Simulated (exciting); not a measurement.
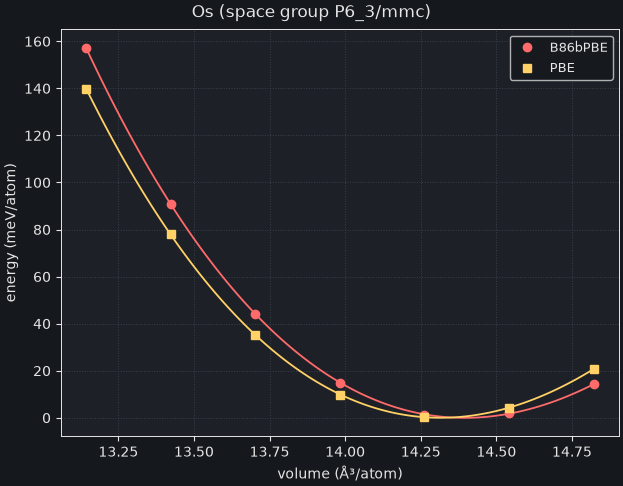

Calculation (exciting sodium): all-electron LAPW DFT, no spin polarisation; energies at scaled volumes of the given cell, shape and fractions fixed, counted from the fit's minimum, third-order Birch-Murnaghan fit. All runs: no spin polarisation.

```tsv
setting	value
potentials	all electron LAPW+lo, shipped species files
```

Energy against volume, with one curve for each functional, for Os (space group P6_3/mmc).

Settings that differ: B86bPBE: k mesh 9×9×5, occupations Gaussian, smearing width 0.136 eV; PBE: k mesh 11×11×6, occupations Fermi–Dirac, smearing width 0.05 eV.

The fitted equilibrium volumes, smallest first, are PBE 14.315, B86bPBE 14.395 Å³/atom. The fitted bulk moduli, smallest first, are B86bPBE 384.4, PBE 395.8 GPa.

Note: shape and atomic fractions are frozen while scaling, which makes layered, chain and framework solids too stiff.

Time and hardware: 14 of the runs behind this (exciting; inputs of 2 atoms) needed 59 s to 1.9 min of wall time each (median 84 s), on one thread of Arm Neoverse V2. The hosts were shared, so the times are rough.
